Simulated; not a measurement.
**Eu(fmdH)3 (C₃H₉EuN₆) (septet): trial inputs and their diagnosis**

Aim: try 4 inputs for Eu(fmdH)3 (C₃H₉EuN₆) (septet) as typed, read how each ends, and find what has to change.

The runs use an electronic-structure code, Gaussian basis; the settings change from run to run.

3 further runs of the same task are left out: 1 that didn't finish, 2 set aside as unsound or not needed.

**1. The geometry**

The structure was relaxed beforehand with PBE-D4/def2-SVP. Eu takes a core potential in def2 sets; no spin-orbit term is included.

19 atoms, charge 0, spin multiplicity 7.

Atoms are counted from 1 here; the program's logs count them from 0.

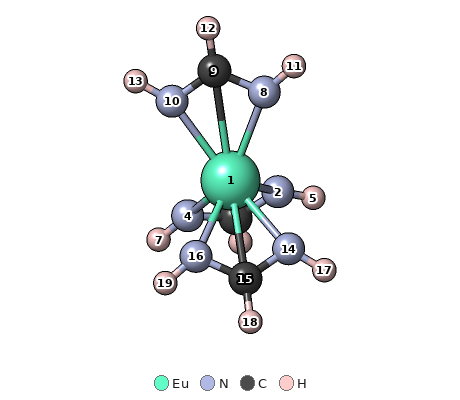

The structure; europium green, nitrogen light blue, carbon dark grey, hydrogen pink; atoms are numbered from 1 in the order of the file.

**2. Attempt 1**

in.yaml reads:

```yaml
crystal:
  periodic: [false, false, false]
  atoms:
    - {symbol: Eu, position_ang: [-0.151628, 0.151970, 0.000356]}
    - {symbol: N, position_ang: [0.786336, -0.529828, 2.189869]}
    - {symbol: C, position_ang: [2.025208, -0.195582, 1.824706]}
    - {symbol: N, position_ang: [2.187440, 0.564340, 0.743096]}
    - {symbol: H, position_ang: [0.765257, -1.161617, 2.994930]}
    - {symbol: H, position_ang: [2.910339, -0.561842, 2.405146]}
    - {symbol: H, position_ang: [3.171213, 0.705265, 0.498145]}
    - {symbol: N, position_ang: [-2.438277, 0.989825, 0.516030]}
    - {symbol: C, position_ang: [-2.196331, 2.193526, -0.003271]}
    - {symbol: N, position_ang: [-0.994219, 2.434262, -0.527063]}
    - {symbol: H, position_ang: [-3.392906, 0.892441, 0.872369]}
    - {symbol: H, position_ang: [-2.988021, 2.985840, -0.002078]}
    - {symbol: H, position_ang: [-0.896169, 3.389532, -0.881218]}
    - {symbol: N, position_ang: [-0.560254, -2.189048, -0.739864]}
    - {symbol: C, position_ang: [0.201437, -2.027420, -1.820335]}
    - {symbol: N, position_ang: [0.533758, -0.788622, -2.187419]}
    - {symbol: H, position_ang: [-0.699889, -3.172519, -0.493091]}
    - {symbol: H, position_ang: [0.570159, -2.912909, -2.398625]}
    - {symbol: H, position_ang: [1.166525, -0.767613, -2.991702]}
basis:
  gaussian: {orbitals: def2-mTZVP, fitting: {mean_field: cc-pVTZ-jkfit}}
magnetization: {spin_polarized: true, initial_magnetization: 6}
hamiltonian: {xc: {name: SPW92}}
accuracy: high
scf: {lower_state_search: full}
```

On the command line:

```bash
$ dft run in.yaml --threads 4 --pin off --events-out ev --progress --plain --max-ram 6963MiB
```

Log:

```text
Functional definition: SPW92
  name "SPW92"
  cite "Dirac, Proc. Camb. Phil. Soc. 26, 376 (1930) doi:10.1017/S0305004100016108"
  cite "Slater, Phys. Rev. 81, 385 (1951) doi:10.1103/PhysRev.81.385"
  cite "Perdew & Wang, Phys. Rev. B 45, 13244 (1992) doi:10.1103/PhysRevB.45.13244"
  exchange = slater_x
  correlation = pw_c
basis functions trapped inside cores are left out: 1
Error: <dir> the basis set cc-pVTZ-JKFIT has no functions for Eu
```

Wall time 0.15 s (4 threads of Intel Xeon at 2.70GHz, shared host).

Diagnosis: Refused before any calculation. The fitting set named has no entry for an element of this molecule. Cure: leave the fitting key out, or name a set that covers all elements and suits the basis.

**3. Attempt 2**

in.yaml reads:

```yaml
crystal:
  periodic: [false, false, false]
  atoms:
    - {symbol: Eu, position_ang: [-0.151628, 0.151970, 0.000356]}
    - {symbol: N, position_ang: [0.786336, -0.529828, 2.189869]}
    - {symbol: C, position_ang: [2.025208, -0.195582, 1.824706]}
    - {symbol: N, position_ang: [2.187440, 0.564340, 0.743096]}
    - {symbol: H, position_ang: [0.765257, -1.161617, 2.994930]}
    - {symbol: H, position_ang: [2.910339, -0.561842, 2.405146]}
    - {symbol: H, position_ang: [3.171213, 0.705265, 0.498145]}
    - {symbol: N, position_ang: [-2.438277, 0.989825, 0.516030]}
    - {symbol: C, position_ang: [-2.196331, 2.193526, -0.003271]}
    - {symbol: N, position_ang: [-0.994219, 2.434262, -0.527063]}
    - {symbol: H, position_ang: [-3.392906, 0.892441, 0.872369]}
    - {symbol: H, position_ang: [-2.988021, 2.985840, -0.002078]}
    - {symbol: H, position_ang: [-0.896169, 3.389532, -0.881218]}
    - {symbol: N, position_ang: [-0.560254, -2.189048, -0.739864]}
    - {symbol: C, position_ang: [0.201437, -2.027420, -1.820335]}
    - {symbol: N, position_ang: [0.533758, -0.788622, -2.187419]}
    - {symbol: H, position_ang: [-0.699889, -3.172519, -0.493091]}
    - {symbol: H, position_ang: [0.570159, -2.912909, -2.398625]}
    - {symbol: H, position_ang: [1.166525, -0.767613, -2.991702]}
basis:
  gaussian: {orbitals: def2-TZVP}
magnetization: {spin_polarized: true, initial_magnetization: 6}
hamiltonian: {xc: {name: PBE0}}
output: {forces: true}
```

The command is unchanged.

Log:

```text
Functional definition: PBE0
  name "PBE0"
  cite "Adamo & Barone, J. Chem. Phys. 110, 6158 (1999) doi:10.1063/1.478522"
  cite "Perdew, Burke & Ernzerhof, Phys. Rev. Lett. 77, 3865 (1996) doi:10.1103/PhysRevLett.77.3865"
  parent pbe
  parameter a = 0.25
  parameter kappa = 0.804
  parameter beta = 0.06672455060314922
  exchange = (1 - a)*pbe_x(kappa = kappa, mu = beta*pi^2/3) + a*exact_x
  correlation = pbe_c(beta = beta)
basis functions trapped inside cores are left out: 1
2838 factors; their error is unknown
mean field evaluation 1: about -31330.6735 eV, gradient 2.3e2 eV
mean field evaluation 2: about -27228.3889 eV, gradient 1.5e3 eV
mean field evaluation 4: about -29303.9749 eV, gradient 1.1e3 eV
mean field evaluation 8: about -31520.7839 eV, gradient 1.2e1 eV
mean field evaluation 16: about -31521.5074 eV, gradient 1.6e-2 eV
mean field evaluation 32: about -31521.5075 eV, gradient 9.1e-6 eV
Error: SIGTERM received: run cancelled behind 54 evaluations of the mean field
```

Wall time 16 min (4 threads of Intel Xeon at 2.70GHz, shared host).

**Diagnosis.** The job was cancelled at its limit on wall time, after 54 evaluations of the mean field. What it printed up to there is unfinished. The size of the job: 19 atoms, 426 basis functions. Fix: allow more time or more cores.

**4. Attempt 3**

in.yaml reads:

```yaml
crystal:
  periodic: [true, true, true]
  atoms:
    - {symbol: Eu, position_ang: [-0.151628, 0.151970, 0.000356]}
    - {symbol: N, position_ang: [0.786336, -0.529828, 2.189869]}
    - {symbol: C, position_ang: [2.025208, -0.195582, 1.824706]}
    - {symbol: N, position_ang: [2.187440, 0.564340, 0.743096]}
    - {symbol: H, position_ang: [0.765257, -1.161617, 2.994930]}
    - {symbol: H, position_ang: [2.910339, -0.561842, 2.405146]}
    - {symbol: H, position_ang: [3.171213, 0.705265, 0.498145]}
    - {symbol: N, position_ang: [-2.438277, 0.989825, 0.516030]}
    - {symbol: C, position_ang: [-2.196331, 2.193526, -0.003271]}
    - {symbol: N, position_ang: [-0.994219, 2.434262, -0.527063]}
    - {symbol: H, position_ang: [-3.392906, 0.892441, 0.872369]}
    - {symbol: H, position_ang: [-2.988021, 2.985840, -0.002078]}
    - {symbol: H, position_ang: [-0.896169, 3.389532, -0.881218]}
    - {symbol: N, position_ang: [-0.560254, -2.189048, -0.739864]}
    - {symbol: C, position_ang: [0.201437, -2.027420, -1.820335]}
    - {symbol: N, position_ang: [0.533758, -0.788622, -2.187419]}
    - {symbol: H, position_ang: [-0.699889, -3.172519, -0.493091]}
    - {symbol: H, position_ang: [0.570159, -2.912909, -2.398625]}
    - {symbol: H, position_ang: [1.166525, -0.767613, -2.991702]}
basis:
  gaussian: {orbitals: def2-TZVP}
magnetization: {spin_polarized: true, initial_magnetization: 6}
hamiltonian: {xc: {name: revPBE}}
scf: {lower_state_search: light}
```

Launched as before.

Log:

```text
Error: YAML parse error: error: line 2 column 3: crystal: missing field `lattice` (a structure is typed as `lattice` and `atoms`, a molecule's as `atoms` in Å alone, or read from a run's directory, `checkpoint`)
 --> <input>:2:3
  |
1 | crystal:
2 |   periodic: [true, true, true]
  |   ^ crystal: missing field `lattice` (a structure is typed as `lattice` and `atoms`, a molecule's as `atoms` in Å alone, or read from a run's directory, `checkpoint`)
3 |   atoms:
4 |     - {symbol: Eu, position_ang: [-0.151628, 0.151970, 0.000356]}
  |
```

Run time: 0.05 s. Hardware: 4 threads of Intel Xeon at 2.70GHz, shared host.

**Diagnosis.** The program refused the input. The molecule is marked periodic without a cell. Fix: set periodic to false, or give a lattice.

**5. Attempt 4**

in.yaml reads:

```yaml
crystal:
  periodic: [false, false, false]
  atoms:
    - {symbol: Eu, position_ang: [-0.140911, 0.176144, -0.011476]}
    - {symbol: N, position_ang: [0.775033, -0.558066, 2.225234]}
    - {symbol: C, position_ang: [2.020217, -0.218597, 1.823245]}
    - {symbol: N, position_ang: [2.191502, 0.547533, 0.684352]}
    - {symbol: H, position_ang: [0.744953, -1.165317, 3.051355]}
    - {symbol: H, position_ang: [2.922271, -0.545057, 2.322868]}
    - {symbol: H, position_ang: [3.218287, 0.729488, 0.503221]}
    - {symbol: N, position_ang: [-2.429641, 0.977201, 0.526743]}
    - {symbol: C, position_ang: [-2.211057, 2.195229, -0.034603]}
    - {symbol: N, position_ang: [-1.047812, 2.399710, -0.520669]}
    - {symbol: H, position_ang: [-3.420870, 0.933584, 0.920307]}
    - {symbol: H, position_ang: [-3.029020, 2.963546, -0.002363]}
    - {symbol: H, position_ang: [-0.932793, 3.420480, -0.942068]}
    - {symbol: N, position_ang: [-0.563439, -2.234239, -0.721656]}
    - {symbol: C, position_ang: [0.190647, -2.027837, -1.797395]}
    - {symbol: N, position_ang: [0.491826, -0.756332, -2.166346]}
    - {symbol: H, position_ang: [-0.733805, -3.191535, -0.438459]}
    - {symbol: H, position_ang: [0.639560, -2.886401, -2.358850]}
    - {symbol: H, position_ang: [1.131061, -0.795969, -2.991081]}
basis:
  gaussian: {orbitals: def2-TZVP, final_grid: {core_spheres: 1, valence_spheres: 1, degree: 5}}
magnetization: {spin_polarized: true, initial_magnetization: 6}
hamiltonian: {xc: {name: r2SCAN}}
```

Launched as before.

Log (excerpt; [...] marks lines left out):

```text
Functional definition: r2SCAN
  name "r2SCAN"
  cite "Furness, Kaplan, Ning, Perdew & Sun, J. Phys. Chem. Lett. 11, 8208 (2020) doi:10.1021/acs.jpclett.0c02405"
  cite "Furness, Kaplan, Ning, Perdew & Sun, J. Phys. Chem. Lett. 11, 9248 (2020) doi:10.1021/acs.jpclett.0c03077"
  parent r2scan
[...]
basis functions trapped inside cores are left out: 1
2657 factors; their error is unknown
[...]
mean field -31459.60804464 eV, -1156.1192715524 hartree, gradient 2.8e-5 eV, S^2 12.195395; 6 other end points of the search recorded, 0 dependent functions left out
reference -31459.60820680 eV, -1156.1192775116 hartree; 55, 49 occupied and 370, 376 virtual orbitals, 2657 factors
Total energy: -31459.60820680 eV, -1156.1192775116 hartree
```

Wall time 2.4 min (4 threads of Intel Xeon at 2.70GHz, shared host); peak memory 3 GiB.

**Diagnosis.** The run converged, but a converged run isn't a right one. The integration grid is far too coarse. Its coordinates are also moved off the relaxed structure. Its energy carries the error of the grid. Cure: drop final_grid and take the default grid.

**6. Summary**

```tsv
attempt	level	ended	cause	time
1	SPW92/def2-mTZVP	refused	the fitting set named has no entry for an element of this molecule	0.15 s
2	PBE0/def2-TZVP	timeout	the time limit	16 min
3	revPBE/def2-TZVP	refused	the molecule is marked periodic without a cell	0.05 s
4	r2SCAN/def2-TZVP	converged	the integration grid is far too coarse	2.4 min
```

2 refused, 1 timeout, 1 converged. A refusal costs next to no computing time. The dangerous case is the input that converges on a wrong geometry, charge, spin, basis or grid: often only a look at the input shows it.
